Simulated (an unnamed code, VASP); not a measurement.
**AlAs in two plane-wave programs**

Wanted: the spread between two codes on one cell, functional and k mesh. The cell comes out of the VASP series on this material, whose earlier steps may have relaxed, scaled or displaced it; both programs get it as it stands.

Program: the unnamed code. Level of theory: plane waves, with VASP 6.6.1 beside it; relaxation of cell and atoms at LDA. Results are calculated unless marked as measured.

**1. Set-up**

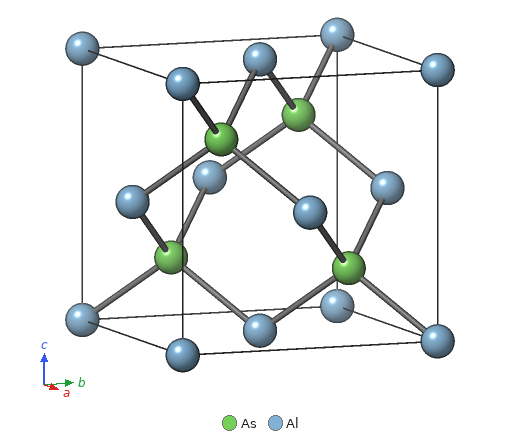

The cell as given, slightly off an axis (arsenic green, aluminium light blue). This picture shows the conventional cell, with its axes. Bonds to atoms that aren't drawn are left out. Some periodic images of atoms are drawn too.

As a file:

```cif
data_structure
_symmetry_space_group_name_H-M 'F-43m'
_symmetry_Int_Tables_number 216
_cell_length_a 5.6380
_cell_length_b 5.6380
_cell_length_c 5.6380
_cell_angle_alpha 90.000
_cell_angle_beta 90.000
_cell_angle_gamma 90.000
_cell_volume 179.22
loop_
_atom_site_label
_atom_site_type_symbol
_atom_site_symmetry_multiplicity
_atom_site_Wyckoff_symbol
_atom_site_fract_x
_atom_site_fract_y
_atom_site_fract_z
_atom_site_occupancy
As1 As 4 c 0.25000 0.25000 0.25000 1
Al1 Al 4 a 0.00000 0.00000 0.00000 1
```

**2. The unnamed code: relaxation of cell and atoms, LDA**

The unnamed code runs on its default PAW (the set named soft_2) files.

The relaxed volume is the usual yardstick between codes: its relative difference is about their pressure difference at one cell divided by the bulk modulus.

The input, input.yaml:

```yaml
crystal:
  lattice:
    - [0.0, 2.8190173111, 2.8190173111]
    - [2.8190173111, 0.0, 2.8190173111]
    - [2.8190173111, 2.8190173111, 0.0]
  atoms:
    - { symbol: As, position: [0.75, 0.75, 0.75] }
    - { symbol: Al, position: [0.0, 0.0, 0.0] }
hamiltonian:
  xc: lda
  pseudopotentials: { kind: paw }
kpoints:
  mp_grid: { grid: [6, 6, 6] }
scf:
  occupations: { method: gaussian, width: 0.03 }
relax:
  f_tol: 0.01
  max_steps: 60
  cell: { stress_tol: 0.05 }
output:
  forces: true
  stress: true
```

Command:

```console
$ dft run input.yaml --threads 4 --pin off --max-ram 9216MiB --backend cpu --events-out ev --progress --plain --runs-dir out
```

Numbers of over 12 decimals in the logs are rounded to 6 here.

Log:

```text
Engine: dft, aarch64-unknown-linux-gnu
Pseudopotentials: kind: paw
Pseudopotential: As, paw, valence charge 15, recommended cutoff 420 eV (normal), As.paw
Pseudopotential: Al, paw, valence charge 3, recommended cutoff 420 eV (normal), Al.paw
Functional definition: SPW92
  exchange = slater_x
  correlation = pw_c
Crystal: 2 atoms, lattice volume = 44.805 Å³
Basis set: ecut = 420 eV, 893 PW (Γ)
Bands: 13, of which v1, the nominal top of the filled ones, is band 9 counted from 1 (8 counted from 0)
Symmetry: 24 space group operations
Space group: F-43m (ITA 216), of the structure as read, at distance tolerance 3.6e-5 Å
k-points: 16 of 216 (time reversal used)
Non-local potential: As, projectors of the file, l = 0: 2, l = 1: 2, l = 2: 3, l = 3: 1
Non-local potential: Al, projectors of the file, l = 0: 2, l = 1: 2, l = 2: 1
PAW form: soft (Blöchl's): semilocal exchange-correlation on the pseudo side does not see the compensation charge
PAW frozen core: As, regenerated for the run's functional, and the local potential with it (the file was generated under x = pbe(κ = 0.804, μ = 0.219515), c = pbe(β = 0.066725))
PAW frozen core: Al, regenerated for the run's functional, and the local potential with it (the file was generated under x = pbe(κ = 0.804, μ = 0.219515), c = pbe(β = 0.066725))
PAW one-centre angular grid: As, 590 points (default); XC on 64 Gauss nodes
PAW one-centre angular grid: Al, 110 points (default); XC on 64 Gauss nodes
Initial density: superposition of atomic densities (neutral atoms: chi_scale 0, normalization atom), corrected by the library's trained network
Initial wavefunctions: pseudopotential atomic-orbital guess
Functional: x = slater, c = lda
SCF iter   1: F=—  HF=-5287.479287 eV  |F-HF|=—  |Δ(HF+E_count)|=         —  Δρ=3.90e-3  dr2=3.42e-3  ethr=1.77e-3  ⟨swp⟩=5.8  Hψ=1282  notcnv=0
preconditioner: auto → none  [insulator: Δε(μ)=1.323 eV  Ē_g=9.919 eV  σ=0.030 eV  W_gap=1.00  n_scr=14 (ndim 8)  ℏωp=15.7 eV  f_vac=0.005  D(μ)=0.00/eV (n_scr^D=0)  ε∞_Penn≈3.5]
SCF iter   2: F=—  HF=-5287.478426 eV  |F-HF|=—  |Δ(HF+E_count)|=   8.61e-4  Δρ=1.92e-3  dr2=7.61e-4  ethr=1.90e-5  ⟨swp⟩=1.4  Hψ=357  notcnv=0
SCF iter   3: F=—  HF=-5287.478322 eV  |F-HF|=—  |Δ(HF+E_count)|=   1.04e-4  Δρ=1.32e-4  dr2=7.25e-6  ethr=4.23e-6  ⟨swp⟩=1.5  Hψ=249  notcnv=0
SCF iter   4: F=—  HF=-5287.478319 eV  |F-HF|=—  |Δ(HF+E_count)|=   3.19e-6  Δρ=1.56e-5  dr2=6.49e-8  ethr=4.03e-8  ⟨swp⟩=2.0  Hψ=349  notcnv=0
iter 5 did not close the SCF: its close was put off for the readings that it lacked (scf_convergence_deferred on its scf_iter line)
SCF iter   5: F=-5287.478319 eV  HF=-5287.478319 eV  |F-HF|=6.52e-8  |Δ(HF+E_count)|=   5.62e-7  Δρ=1.02e-5  dr2=2.95e-8  ethr=3.60e-10  ⟨swp⟩=2.1  Hψ=356  notcnv=0
SCF iter   6: F=-5287.478319 eV  HF=-5287.478319 eV  |F-HF|=3.07e-9  |Δ(HF+E_count)|=   2.78e-8  Δρ=3.06e-6  dr2=3.36e-9  ethr=1.64e-10  ⟨swp⟩=2.0  Hψ=712  notcnv=0
SCF 1 converged in 6 iterations: F = -5287.478319 eV  dr2 = 3.36e-9
  greatest PAW one-centre occupation: 0.999 electrons in one spin orbital (limit 2), on the As atom at site 0 (counted from 0), in its partial waves of l = 2
relax step   1: F+E_penalty+E_count = -5287.47831862 eV  Δ(F+E_penalty+E_count) = +0.000e0 eV  max|allowed force component| = 1.174e-16 eV/Å  Δτ_max = 0.0000 Å  P = -0.342 GPa  Ω = 44.805 Å³  (6 SCF iters, dr2 threshold 1.00e-7 eV, accepted)
[...]
relax step   2: F+E_penalty+E_count = -5287.47856831 eV  Δ(F+E_penalty+E_count) = -2.497e-4 eV  max|allowed force component| = 3.036e-17 eV/Å  Δτ_max = 0.0000 Å  P = -0.048 GPa  Ω = 44.630 Å³  energy of the carried Pulay correction = +3.662e-5 eV  (4 SCF iters, dr2 threshold 2.00e-7 eV, accepted)
[...]
relax step   3: F+E_penalty+E_count = -5287.47852113 eV  Δ(F+E_penalty+E_count) = +4.718e-5 eV  max|allowed force component| = 3.437e-17 eV/Å  Δτ_max = 0.0000 Å  P = -0.049 GPa  Ω = 44.630 Å³  stress off target by 4.88e-2 GPa  SCF on the basis re-selected at this cell (its energy is not comparable with the rows above)  (4 SCF iters)
basis re-selected at this cell: Δ(F+E_penalty+E_count) = +4.718e-5 eV, ΔP = -0.001 GPa vs the last step (what re-selecting the basis moved, of the pressure what is left beyond the Pulay correction that the steps carried, after the strain that the cell walked since its last selection, with what the two solves' SCF thresholds leave and, on support functions, any second-order correction that the steps lacked; it is no m [...]
SCF converged after 4 iterations
Free energy (F): -5287.478521 eV
Harris-Foulkes:  -5287.478521 eV  (|F-HF|=2.73e-12)
Internal energy: -5287.478521 eV  (E = F + TS)
E sigma→0 (E₀):  -5287.478521 eV
Fermi energy:    6.962141 eV
--- Per-component energies (eV) ---
  E_band       = -269.456545
  E_kinetic    = 127.839484
  E_local      = -2110.277017  (includes V_loc(G=0)·N_el)
  E_nonlocal   = -654.083167
  E_hartree    = 1127.149221
  E_xc         = -118.623677
  E_vxc        = -109.345497  (∫ρ·V_xc dr)
  E_paw        = -2197.492672  (= ΣΔE_a)
  E_vpaw       = 222.111232  (= ΣTr[D̂ρ^β])
  E_aug_tail   = 0.000003  (compensation charges beyond the density's cutoff)
  E_ewald      = -1464.121642
  E_core_change = 2.130947  (= ΣΔE_core)
  E_smearing   = -0.000000  (= −TS)
  E_closure    = 0.000000  (closes the sum)
  Σ components = -5287.478521   (vs F -5287.478521, Δ=0.00e0)
--- Forces (eV/Å), atoms counted from 1 ---
  atom   1  As     0.00000000     0.00000000    -0.00000000
  atom   2  Al    -0.00000000     0.00000000     0.00000000
  max |Σ_I F_I| component: 6.08e-17 eV/Å
--- Stress (GPa, compression-positive) ---
       -0.048777       0.000000       0.000000
        0.000000      -0.048777       0.000000
        0.000000       0.000000      -0.048777
  P = ⅓ Tr σ = -0.0488 GPa (-0.488 kbar)
--- Relaxed structure (2 steps of the walk, 2 accepted, 1 SCFs on fresh bases) ---
  F+E_penalty+E_count = -5287.47852113 eV   max|allowed force component| = 3.437e-17 eV/Å   (the final SCF, on the basis selected at the relaxed cell)
  cell:  # Å, volume = 44.6300 Å³
    - [0, 2.815349, 2.815349]
    - [2.815349, 0, 2.815349]
    - [2.815349, 2.815349, 0]
  atoms:
    - { symbol: As, position: [0.750000, 0.750000, 0.750000] }
    - { symbol: Al, position: [0, 0, 0] }
```

It took 0.96 s on 4 threads of Arm Neoverse V1, shared host; peak memory 0.3 GiB.

**3. VASP: relaxation of cell and atoms, LDA**

The same cell, functional (in two slightly different forms), mesh and smearing now go to VASP, with its own data sets and cutoff.

Lines of VASP's logs that name or quote its potential files are left out.

The input, INCAR:

```
SYSTEM = AlAs
PREC = Accurate
ENCUT = 450
EDIFF = 1E-06
NELM = 100
ISMEAR = 0
SIGMA = 0.03
LREAL = .FALSE.
ALGO = Normal
GGA = CA
NBANDS = 10
LORBIT = 11
LWAVE = .FALSE.
LCHARG = .FALSE.
KPAR = 8
IBRION = 2
NSW = 50
ISIF = 3
EDIFFG = -0.006
```

The input, POSCAR:

```
AlAs
1.0
    0.0000000000      2.8190173111      2.8190173111
    2.8190173111      0.0000000000      2.8190173111
    2.8190173111      2.8190173111      0.0000000000
As Al
1 1
Direct
    0.7500000000      0.7500000000      0.7500000000
    0.0000000000      0.0000000000      0.0000000000
```

The input, KPOINTS:

```
Automatic mesh
0
Gamma
6 6 6
0 0 0
```

PAW data sets: As and Al (LDA family, release 64).

Command:

```console
$ mpirun -np 8 vasp_std
```

Log:

```text
[banner, memory and clock lines left out]
running    8 mpi-ranks, on    1 nodes
 distrk:  each k-point on    1 cores,    8 groups
 distr:  one band on    1 cores,    1 groups

 POSCAR found type information on POSCAR AsAl
 POSCAR found :  2 types and       2 ions
|                                                                             |
|           W    W    AA    RRRRR   N    N  II  N    N   GGGG   !!!           |
|           W    W   A  A   R    R  NN   N  II  NN   N  G    G  !!!           |
|           W    W  A    A  R    R  N N  N  II  N N  N  G       !!!           |
|           W WW W  AAAAAA  RRRRR   N  N N  II  N  N N  G  GGG   !            |
|           WW  WW  A    A  R   R   N   NN  II  N   NN  G    G                |
|           W    W  A    A  R    R  N    N  II  N    N   GGGG   !!!           |
|                                                                             |
|     For optimal performance we recommend to set                             |
|       NCORE = 2 up to number-of-cores-per-socket                            |
|     NCORE specifies how many cores store one orbital (NPAR=cpu/NCORE).      |
|     This setting can greatly improve the performance of VASP for DFT.       |
|     The default, NCORE=1 might be grossly inefficient on modern             |
|     multi-core architectures or massively parallel machines. Do your        |
|     Unfortunately you need to use the default for GW and RPA                |
|     calculations (for HF NCORE is supported but not extensively tested      |
|     yet).                                                                   |
|                                                                             |

 LDA part: xc-table for (Slater(with rela. corr.)+CA(PZ))
 , standard interpolation
 POSCAR, INCAR and KPOINTS ok, starting setup
 FFT: planning ... GRIDC
 FFT: planning ... GRID_SOFT
 FFT: planning ... GRID
 WAVECAR not read
 entering main loop
       N       E                     dE             d eps       ncg     rms          rms(c)
DAV:   1     0.121756868977E+02    0.12176E+02   -0.27603E+03   320   0.533E+02
DAV:   2    -0.992733265478E+01   -0.22103E+02   -0.21327E+02   442   0.889E+01
DAV:   3    -0.108215821005E+02   -0.89425E+00   -0.89280E+00   400   0.176E+01
DAV:   4    -0.108269838171E+02   -0.54017E-02   -0.54013E-02   388   0.171E+00
DAV:   5    -0.108270523415E+02   -0.68524E-04   -0.68524E-04   388   0.191E-01    0.341E+00
DAV:   6    -0.105650003121E+02    0.26205E+00   -0.43037E-01   350   0.255E+00    0.192E+00
DAV:   7    -0.105063053331E+02    0.58695E-01   -0.19743E-01   374   0.182E+00    0.668E-01
DAV:   8    -0.105027193012E+02    0.35860E-02   -0.13999E-02   346   0.582E-01    0.927E-02
DAV:   9    -0.105026786559E+02    0.40645E-04   -0.76086E-04   366   0.150E-01    0.424E-02
DAV:  10    -0.105026909435E+02   -0.12288E-04   -0.36075E-05   354   0.329E-02    0.109E-02
DAV:  11    -0.105026922187E+02   -0.12751E-05   -0.26527E-06   372   0.949E-03    0.619E-03
DAV:  12    -0.105026918615E+02    0.35712E-06   -0.15413E-06   216   0.515E-03
   1 F= -.10502692E+02 E0= -.10502692E+02  d E =-.105027E+02
 curvature:   0.00 expect dE= 0.000E+00 dE for cont linesearch  0.000E+00
 trial: gam= 0.00000 g(F)=  0.131E-47 g(S)=  0.776E-07 ort = 0.000E+00 (trialstep = 0.100E+01)
 search vector abs. value=  0.777E-07
 reached required accuracy - stopping structural energy minimisation
```

Parts of OUTCAR (step 3):

```text
ion  position               nearest neighbor table
   1  0.750  0.750  0.750-   2 2.44   2 2.44   2 2.44   2 2.44
   2  0.000  0.000  0.000-   1 2.44   1 2.44   1 2.44   1 2.44

  LATTYP: Found a face centered cubic cell.
 ALAT       =     5.6380346222

 Subroutine GETGRP returns: Found 24 space group operations
 (whereof 24 operations were pure point group operations)

The static configuration has the point symmetry T_d .

 Found     16 irreducible k-points:

   k-points           NKPTS =     16   k-points in BZ     NKDIM =     16   number of bands    NBANDS=     10

   dimension x,y,z NGX =    28 NGY =   28 NGZ =   28
   dimension x,y,z NGXF=    56 NGYF=   56 NGZF=   56

   ENCUT  =  450.0 eV  33.07 Ry    5.75 a.u.   6.90  6.90  6.90*2*pi/ulx,y,z

   NELECT =       8.0000    total number of electrons

 k-points in reciprocal lattice and weights: Automatic mesh
   0.00000000  0.00000000  0.00000000       0.005
   0.16666667  0.00000000  0.00000000       0.037
   0.33333333  0.00000000  0.00000000       0.037
   0.50000000  0.00000000  0.00000000       0.019
   0.16666667  0.16666667  0.00000000       0.028
   0.33333333  0.16666667  0.00000000       0.111
   0.50000000  0.16666667  0.00000000       0.111
  -0.33333333  0.16666667  0.00000000       0.111
  -0.16666667  0.16666667  0.00000000       0.056
[...]
-0.33333333  0.33333333  0.16666667       0.111
  -0.33333333  0.50000000  0.16666667       0.056

 average (electrostatic) potential at core
       1 -52.8826       2 -74.2600

 E-fermi :   4.0473

 k-point     1 :       0.0000    0.0000    0.0000
  band No.  band energies     occupation
      1      -8.0701      2.00000
      2       3.8925      2.00000
      3       3.8925      2.00000
      4       3.8925      2.00000
      5       5.8693      0.00000
      6       8.1542      0.00000
      7       8.1542      0.00000
      8       8.1542      0.00000
      9      12.5818      0.00000
    ...

 k-point     2 :       0.1667    0.0000    0.0000
  band No.  band energies     occupation
      1      -7.7981      2.00000
      2       1.7570      2.00000
      3       3.6257      2.00000
      4       3.6257      2.00000
      5       6.6560      0.00000
      6       8.5932      0.00000
      7       8.5932      0.00000
      8       9.0432      0.00000
      9      12.1208      0.00000
    ...

 k-point     3 :       0.3333    0.0000    0.0000
  band No.  band energies     occupation
      1      -7.1083      2.00000
      2      -0.6667      2.00000
      3       3.2214      2.00000
      4       3.2214      2.00000
      5       6.1869      0.00000
      6       8.7213      0.00000
      7       8.7213      0.00000
      8      11.3042      0.00000
      9      12.9330      0.00000
    ...

  Total       -0.0010357     -0.0010357     -0.0010357     -0.0000000      0.0000000      0.0000000
  in kB       -0.0370347     -0.0370347     -0.0370347     -0.0000000      0.0000000      0.0000000
  external PRESSURE =      -0.0370347 kB  Pullay stress =       0.0000000 kB

  energy-cutoff  :      450.00
  volume of cell :       44.80
      direct lattice vectors                 reciprocal lattice vectors
     0.000000000  2.819017311  2.819017311    -0.177366772  0.177366772  0.177366772
     2.819017311  0.000000000  2.819017311     0.177366772 -0.177366772  0.177366772
     2.819017311  2.819017311  0.000000000     0.177366772  0.177366772 -0.177366772

 POSITION                                       TOTAL-FORCE (eV/Angst)
 -----------------------------------------------------------------------------------
      4.22853      4.22853      4.22853         0.000000      0.000000      0.000000
      0.00000      0.00000      0.00000        -0.000000     -0.000000     -0.000000
 -----------------------------------------------------------------------------------
    total drift:                               -0.000000     -0.000000     -0.000000

  FREE ENERGIE OF THE ION-ELECTRON SYSTEM (eV)
  ---------------------------------------------------
  free  energy   TOTEN  =       -10.5026918615 eV

  energy  without entropy=      -10.5026918615  energy(sigma->0) =      -10.50269186

 reached required accuracy - stopping structural energy minimisation

 total charge
# of ion       s       p       d       tot
------------------------------------------
    1        1.200   1.702   0.025   2.927
    2        0.411   0.380   0.000   0.790
--------------------------------------------------
tot          1.611   2.082   0.025   3.717

[... 3 further parts left out ...]
```

CONTCAR:

```
AlAs
   1.00000000000000
     0.0000000000000000    2.8190173111000001    2.8190173111000001
     2.8190173111000001    0.0000000000000000    2.8190173111000001
     2.8190173111000001    2.8190173111000001    0.0000000000000000
  As              Al
     1     1
Direct
     0.7500000000000000    0.7500000000000000    0.7500000000000000
     0.0000000000000000    0.0000000000000000    0.0000000000000000
```

The run keeps the 24 symmetry operations of its start, so it cannot find a distortion of lower symmetry.

**4. Comparison**

Known differences besides the PAW data sets themselves: the two LDA forms differ slightly; both relaxations stop at a tolerance, which leaves soft axes loose, and VASP keeps its plane-wave basis; the data sets hold 18 valence electrons in the unnamed code (default PAW (the set named soft_2) files) and 8 in VASP; the cutoff is 420 eV in the unnamed code and 450 eV in VASP; the unnamed code makes its cores anew for this functional, VASP keeps those of its LDA data sets; the unnamed code adds a Pulay correction to the stress that steers its cell, VASP none. Total energies have different zeros and are not compared.

Both answers:

```csv
quantity,unnamed code,VASP,difference
volume (Å³),44.63,44.80,-0.39 %
"edge a after relaxation, in the typed setting (Å)",3.982,3.987,-0.13 %
```

The walks stopped with -0.05 GPa left in the unnamed code and 0.00 GPa in VASP; each walk ends within a tolerance, so the volume difference is uncertain by about these residues over the bulk modulus, most in soft cells.

**5. Summary of results**

```yaml
difference_in_volume_relaxation_of_cell_and_atoms_lda: -0.39 %
```

In words: The difference in volume is -0.39 % (relaxation of cell and atoms, LDA), within the 1.2 % picked in this series as the mark of a large difference, as far as the stopping tolerances let one tell. How closely two codes agree says nothing of how well the functional describes the real material.

[Lines on the potential files, build, host, timing and source positions are cut from VASP's logs without a mark.]

[Logs are printed without paths, hosts, clocks, repeated set-up lines and the standing remarks that a program may print on its own settings, such as how far it seeks lower states.]

[Hosts, paths, dates, database ids (printed as entryN), source tags and the programs' standing remarks are cut or masked in the printed files.]
